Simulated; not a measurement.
# Se_Cd in CdSe (F-43m), charge 0

Aim: the structure, spin and electronic states of Se_Cd in CdSe (F-43m) with charge 0. The model is a cell of 54 host atoms with 1 Cd taken out and 1 Se put in.

Calculated with an electronic-structure code; plane-wave PAW DFT, r2SCAN; relaxation and single points of a defect supercell.

### 1. Starting point

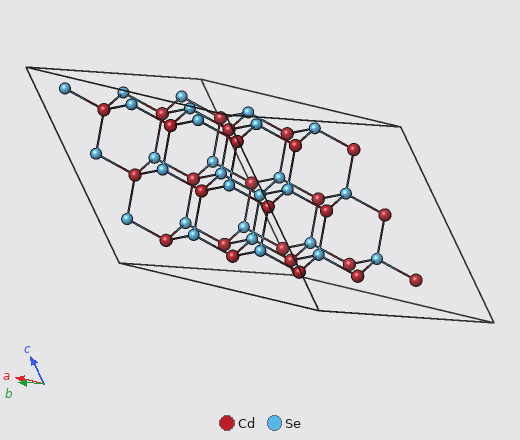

Start, viewed from a free direction; cadmium red, selenium blue.

The cell holds 54 atoms: 26 Cd and 28 Se. Cell: a = 13.013 Å, b = 13.013 Å, c = 13.013 Å, α = 60.0°, β = 60.0°, γ = 60.0°. It derives from CdSe (space group F-43m). Nearest the centre at fractional (0.333, 0.667, 0.667): Se35 at 0.00 Å, Se30 at 2.66 Å, Se36 at 2.66 Å, Se18 at 2.66 Å, Se34 at 2.66 Å, Cd25 at 4.34 Å, Cd53 at 4.34 Å, Cd21 at 4.34 Å.

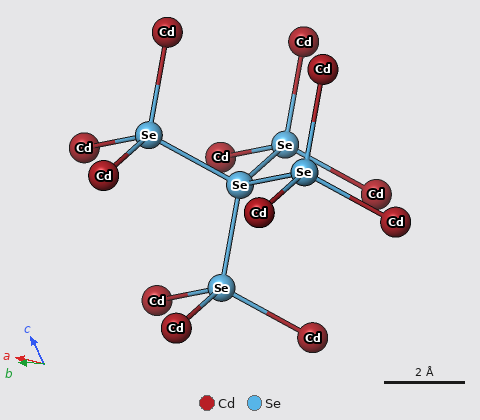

The atoms within 5 Å of the centre.

As a file:

```xyz
54
Lattice="0.0000 9.2014 9.2014 9.2014 0.0000 9.2014 9.2014 9.2014 0.0000" Properties=species:S:1:pos:R:3 pbc="T T T"
Cd    0.0000    0.0000    0.0000
Se    1.5336    1.5336    1.5336
Cd    3.0671    3.0671    0.0000
Se    4.6007    4.6007    1.5336
Cd    6.1343    6.1343    0.0000
Se    7.6678    7.6678    1.5336
Cd    3.0671    0.0000    3.0671
Se    4.6007    1.5336    4.6007
Cd    6.1343    3.0671    3.0671
Se    7.6678    4.6007    4.6007
Cd    9.2014    6.1343    3.0671
Se   10.7350    7.6678    4.6007
Cd    6.1343    0.0000    6.1343
Se    7.6678    1.5336    7.6678
Cd    9.2014    3.0671    6.1343
Se   10.7350    4.6007    7.6678
Cd   12.2685    6.1343    6.1343
Se   13.8021    7.6678    7.6678
Cd    0.0000    3.0671    3.0671
Se    1.5336    4.6007    4.6007
Cd    3.0671    6.1343    3.0671
Se    4.6007    7.6678    4.6007
Cd    6.1343    9.2014    3.0671
Se    7.6678   10.7350    4.6007
Cd    3.0671    3.0671    6.1343
Se    4.6007    4.6007    7.6678
Cd    6.1343    6.1343    6.1343
Se    7.6678    7.6678    7.6678
Cd    9.2014    9.2014    6.1343
Se   10.7350   10.7350    7.6678
Cd    6.1343    3.0671    9.2014
Se    7.6678    4.6007   10.7350
Cd    9.2014    6.1343    9.2014
Se   10.7350    7.6678   10.7350
Se   12.2685    9.2014    9.2014
Se   13.8021   10.7350   10.7350
Cd    0.0000    6.1343    6.1343
Se    1.5336    7.6678    7.6678
Cd    3.0671    9.2014    6.1343
Se    4.6007   10.7350    7.6678
Cd    6.1343   12.2685    6.1343
Se    7.6678   13.8021    7.6678
Cd    3.0671    6.1343    9.2014
Se    4.6007    7.6678   10.7350
Cd    6.1343    9.2014    9.2014
Se    7.6678   10.7350   10.7350
Cd    9.2014   12.2685    9.2014
Se   10.7350   13.8021   10.7350
Cd    6.1343    6.1343   12.2685
Se    7.6678    7.6678   13.8021
Cd    9.2014    9.2014   12.2685
Se   10.7350   10.7350   13.8021
Cd   12.2685   12.2685   12.2685
Se   13.8021   13.8021   13.8021
```

Known beforehand: the electronic dielectric constant, 8.43, and the static one, 12.20, computed on the host (DFPT, PBEsol, on the r2SCAN cell), and a cell off the functional's own equilibrium shifts the ionic part.

The cell's shortest repeat is 13.0 Å.

### 2. Geometry, r2SCAN

Each atom starts 0.05 Å or so off its site in a random direction: a symmetric start keeps its symmetry, and would miss off-centre moves and Jahn–Teller distortions. Forces are taken at one point at (¼, ¼, ¼).

q0.relax/input.yaml reads:

```yaml
crystal:
  lattice:
    - [0.0, 3.06713685, 3.06713685]
    - [3.06713685, 0.0, 3.06713685]
    - [3.06713685, 3.06713685, 0.0]
  atoms:
    - { symbol: Cd, position: [0.0, 0.0, 0.0] }
    - { symbol: Se, position: [0.25, 0.25, 0.25] }
  supercell: [3, 3, 3]
  defects: [{ substitution: { at: 34, symbol: Se } }]
basis:
  ecutwfc: 500
  xc_grid: 2
hamiltonian:
  xc: r2scan
  pseudopotentials: { kind: paw, paw: { folder: soft_1 } }
kpoints:
  mp_grid: { grid: [1, 1, 1], shift: [0.25, 0.25, 0.25] }
scf:
  occupations: { method: fixed }
  max_iter: 60
output:
  forces: true
  charged_corrections: { epsilon: 8.43, static_epsilon: 12.2 }
relax:
  f_tol: 0.02
  max_steps: 80
  random_displacement: { amplitude: 0.05, seed: 2545 }
checkpoint:
  write: "../q0.relax.run"
  compress: false
  write_wavefunctions: true
  write_every: 100000
```

Command:

```sh
$ dft run input.yaml --threads 32 --pin off --max-ram 56524MiB --backend cuda --events-out ev --progress --plain --runs-dir out --max-vram 78GiB
```

What it wrote:

```text
Engine: dft, aarch64-unknown-linux-gnu
[...]
Pseudopotential: Cd, paw, valence charge 20, recommended cutoff 500 eV (meta_gga), soft_1/Cd.paw
Pseudopotential: Se, paw, valence charge 16, recommended cutoff 500 eV (meta_gga), soft_1/Se.paw
Functional definition: r2SCAN
[...]
Crystal: 54 atoms, lattice volume = 1558.092 Å³
Basis set: ecut = 500 eV, 39597 PW (Γ), exchange–correlation on 192×192×192 points (8 copies of the dense FFT grid, shifted against one another)
Bands: 581, of which v1, the nominal top of the filled ones, is band 484 counted from 1 (483 counted from 0)
[...]
k-points: 1
[...]
Functional: x = r2scan, c = r2scan; τ floored in thin density (d = 2e-4 eV/Å³)
[...]
SCF iter  58: F=-368396.440867 eV  HF=-368396.440870 eV  |F-HF|=2.55e-6  |Δ(HF+E_count)|=   5.46e-7  Δρ=1.70e-5  dr2=5.07e-6  dr2_τ=3.61e-8  ethr=1.03e-9  ⟨swp⟩=1.0  Hψ=1073  notcnv=0
SCF 1 converged in 58 iterations: F = -368396.440867 eV  dr2 = 5.07e-6
[...]
relax step   1: F+E_penalty+E_count = -368396.44086697 eV  Δ(F+E_penalty+E_count) = +0.000e0 eV  max|allowed force component| = 1.670e0 eV/Å  Δτ_max = 0.0000 Å  (58 SCF iters, dr2 threshold 1.00e-5 eV [...]
[...]
SCF 2 converged in 7 iterations: F = -368397.517453 eV  dr2 = 2.93e-5
[...]
relax step   4: F+E_penalty+E_count = -368398.21960256 eV  Δ(F+E_penalty+E_count) = -2.814e-1 eV  max|allowed force component| = 7.545e-1 eV/Å  Δτ_max = 0.1947 Å  (6 SCF iters, dr2 threshold 1.00e-4 e [...]
[...]
SCF 9 converged in 8 iterations: F = -368398.547373 eV  dr2 = 1.18e-8
[...]
SCF 12 converged in 2 iterations: F = -368398.547905 eV  dr2 = 3.18e-8
[...]
--- Relaxed structure (11 steps of the walk, 10 accepted, 0 SCFs on fresh bases) ---
[...]
```

The job ended after 18 s (1 × NVIDIA GB200 with 32 threads of Arm Neoverse V2, shared host; peak memory 2.7 GiB).

Relaxation path:

```
step  energy less that of the first step (eV)  largest force component (eV/Å)
   1                                   0.0000                          1.6700
   2                                  -1.0766                          2.1788
   3                                  -1.4974                          0.9351
   4                                  -1.7787                          0.7545
   5                                  -1.9612                          0.2964
   6                                  -2.0549                          0.2467
   7                                  -2.0931                          0.0840
   8                                  -2.1043                          0.0521
   9                                  -2.1065                          0.0209
  10                                  -2.1054                          0.0681
  11                                  -2.1070                          0.0070
```

Relaxation step 10 was tried and not accepted.

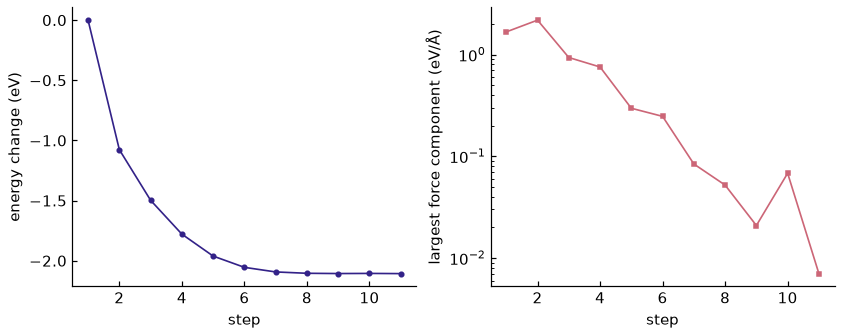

Energy and largest force along the relaxation.

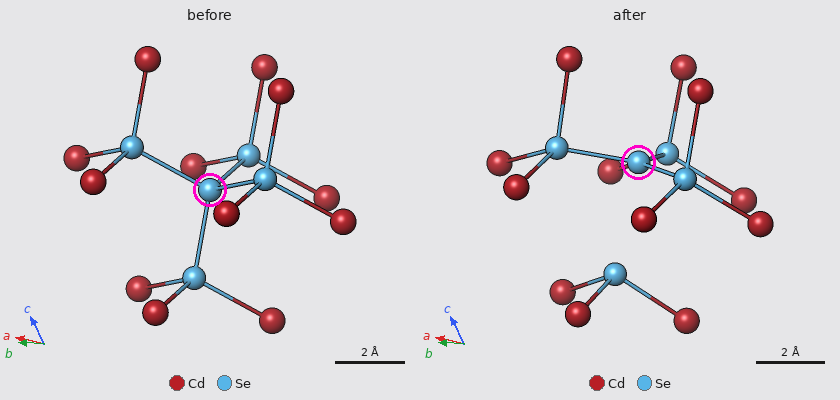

Before and after: the atoms that start within 5 Å of the centre. Se35, which moves most, is ringed if it is among them.

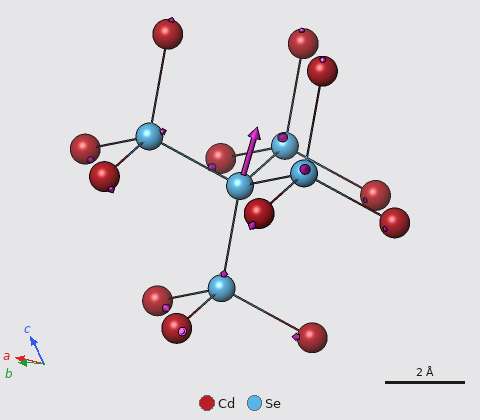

Displacements in the relaxation from the typed sites near the centre, exaggerated, the mean shift taken out; the longest in the cell stands for 0.92 Å.

The atoms that moved most (Å, from the sites as typed, ahead of the random displacement, the mean shift of all atoms taken out):

```
atom      dx      dy      dz  length
Se35   0.488   0.482  -0.606   0.915
Se18   0.205  -0.085  -0.029   0.224
Se30  -0.091   0.196  -0.028   0.218
 Cd5   0.026  -0.116   0.123   0.171
Cd47  -0.116   0.024   0.120   0.169
Cd21  -0.158   0.040  -0.042   0.168
Cd51   0.038  -0.153  -0.044   0.164
Cd33   0.049   0.052   0.128   0.147
```

The largest force component ends at 0.0070 eV/Å, within the tolerance of 0.02 eV/Å. The energy fell by 2.11 eV, counted from the randomly displaced start.

Neighbours of Se35 at the end:

```
atom  distance (Å)
Se36         2.490
Se18         2.626
Se30         2.633
Se34         3.426
Cd25         3.679
Cd13         3.682
Cd31         3.766
 Se8         4.213
```

### 3. Single point

The relaxed structure is kept and the sampling changed to a 2×2×2 shifted mesh. This run also reports how far each state near the gap is spread.

The sampling is now a 2×2×2 shifted mesh.

q0.point/input.yaml reads:

```yaml
crystal:
  checkpoint: "../q0.relax.run"
  host: checkpoint
basis:
  ecutwfc: 500
  xc_grid: 2
hamiltonian:
  xc: r2scan
  pseudopotentials: { kind: paw, paw: { folder: soft_1 } }
kpoints:
  mp_grid: { grid: [2, 2, 2], shift: [0.5, 0.5, 0.5] }
scf:
  occupations: { method: fermi_dirac, width: 0.01 }
  max_iter: 60
output:
  forces: true
  eigenvalues: true
  charged_corrections:
    epsilon: 8.43
    static_epsilon: 12.2
    defect_position: [0.333333, 0.666667, 0.666667]
  eigenstates: { localisation: true }
  populations: true
  band_densities: [{ bands: [v1, v1] }, { bands: [c1, c1] }]
  write_density: true
  write_potential: true
  volumetric_format: npy
checkpoint:
  read: "../q0.relax.run"
  write: "../q0.point.run"
  compress: false
  write_wavefunctions: false
  write_every: 100000
```

What it wrote:

```text
crystal.checkpoint: the structure is that of <dir>, a `relax` run, at its step 11: its result, under r2scan at a charge of 0 e; 54 atoms read, 0 with a starting moment; crystal.structure_sha256 for th [...]
[...]
Crystal: 54 atoms, lattice volume = 1558.092 Å³
Basis set: ecut = 500 eV, 39597 PW (Γ), exchange–correlation on 192×192×192 points (8 copies of the dense FFT grid, shifted against one another)
Bands: 581, of which v1, the nominal top of the filled ones, is band 484 counted from 1 (483 counted from 0)
[...]
SCF iter   2: F=—  HF=-368400.374089 eV  |F-HF|=—  |Δ(HF+E_count)|=   2.13e-3  Δρ=7.91e-4  dr2=1.30e-2  dr2_τ=1.86e-4  ethr=5.31e-6  ⟨swp⟩=2.2  Hψ=2988  notcnv=0
[...]
SCF iter   7: F=—  HF=-368400.382886 eV  |F-HF|=—  |Δ(HF+E_count)|=   3.92e-7  Δρ=2.54e-6  dr2=1.46e-7  dr2_τ=4.95e-9  ethr=1.20e-10  ⟨swp⟩=3.0  Hψ=3848  notcnv=0
SCF iter   8: F=-368400.382886 eV  HF=-368400.382886 eV  |F-HF|=2.33e-9  |Δ(HF+E_count)|=  3.49e-10  Δρ=8.63e-7  dr2=1.57e-8  dr2_τ=5.27e-10  ethr=1.03e-11  ⟨swp⟩=10.8  Hψ=20830  notcnv=0
SCF 1 converged in 8 iterations: F = -368400.382886 eV  dr2 = 1.57e-8
[...]
SCF converged after 8 iterations
[...]
--- Löwdin populations: 54 sites ---
[...]
spilling = 0.004873 (of n_electrons = 968.000000)
--- Band densities, each state counted as filled ---
[...]
```

Run time: 7.5 s. Hardware: 1 × NVIDIA GB200 with 32 threads; peak memory 3.8 GiB.

In the SCF lines HF is the Harris–Foulkes energy and dr2 the Hartree energy of the density residual, in eV; the loop may stop once dr2 is under the threshold and the program's other checks hold. Hψ counts applications of the Hamiltonian.

Under r2SCAN at a 2×2×2 shifted mesh the largest force component on this structure is 0.20 eV/Å, so it isn't at rest in these settings.

From eigenstates.tsv, first k-point; energies on the run's zero. The participation number counts the atoms that a state is spread over, of 54; bands count from 0.

```
spin  band  energy (eV)  occupation  participation  largest share on  share
both   478        6.140        2.00           29.8              Se30   0.08
both   479        6.171        2.00           29.2              Se34   0.09
both   480        6.317        2.00           18.2              Se30   0.14
both   481        6.494        2.00           32.1              Se34   0.06
both   482        6.552        2.00           22.1              Se34   0.14
both   483        6.810        2.00            4.6              Se35   0.40
both   484        8.210        0.00           50.3              Se35   0.04
both   485        8.537        0.00            6.7              Se35   0.31
both   486        8.765        0.00            5.6              Se35   0.34
both   487        9.330        0.00           40.8              Cd29   0.04
both   488        9.610        0.00           36.3              Cd37   0.07
```

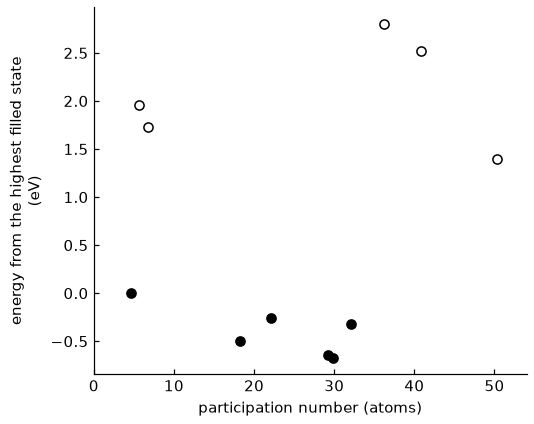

States next to the filling edge at the first k-point: energy against spread. Filled marks are occupied, open marks empty.

Under r2SCAN at the first k-point of a 2×2×2 shifted mesh, the highest filled state is spread over 5 of 54 atoms, and the lowest empty one, 1.40 eV above it, is spread over 50 of 54 atoms.

From the caveats of place-levels on the r2SCAN run of this state at a 2×2×2 shifted mesh, each cut to its opening words:

- charge 0: its sublattices stand up to 0.0059 Å off the host's, which by the two runs' forces adds about +0.01 eV to its energy against the host's, and moves the band [...]

### 4. Outcome

* charge: 0
* total moment: none, the run has no spin polarisation
* energy gained in the first finished relaxation of this state as set up: 2.11 eV, from the randomly displaced start
* largest displacement from the ideal sites: 0.92 Å
* neighbours of Se35: Se 2.49, Se 2.63, Se 2.63, Se 3.43, Cd 3.68, Cd 3.68 Å
* move of Se35 off its site: 0.92 Å
* highest filled state at the first k-point: spread over 5 of 54 atoms
* lowest empty state at the first k-point: 1.40 eV above it, spread over 50 of 54 atoms

What this shows: At charge 0 the cell relaxes by 2.11 eV from its start (a figure that depends in part on that start) in its first finished relaxation; after the last one (r2SCAN) atoms stand up to 0.92 Å from the ideal sites; at the first k-point the highest filled state is spread over 5 of 54 atoms and the lowest empty one lies 1.40 eV above it. place-levels (r2SCAN) holds charge 0 at 0 μB, and puts (+1/0) at 0.29 eV and (0/−1) at 1.35 eV (no change of the lowest state) above the valence top, with a gap of 1.03 eV. The energy fell by 2.107 eV from the randomly displaced start; against the sites as typed, Se35 ends farthest off, by 0.92 Å, once the mean shift is taken out. Se35 ends 0.92 Å from where it was put, so the defect's name tells the start alone. Keep in mind: r2SCAN makes the gap too small and tends to spread out bound carriers; spin–orbit coupling, which can matter with heavy atoms, is left out; force components of up to 0.20 eV/Å remain in a run at the final settings.

[Logs are printed without paths, hosts, clocks, repeated set-up lines and the standing remarks that a program may print on its own settings, such as how far it seeks lower states.]

[Hosts, paths, dates, database ids (printed as entryN), source tags and the programs' standing remarks are cut or masked in the printed files.]

[A defect's name tells the site on which it was built; relaxed atoms can leave that site.]

[For some hosts the program warned that the k-mesh of the response run may be too coarse for force constants and the static dielectric constant; such warnings are not shown here.]
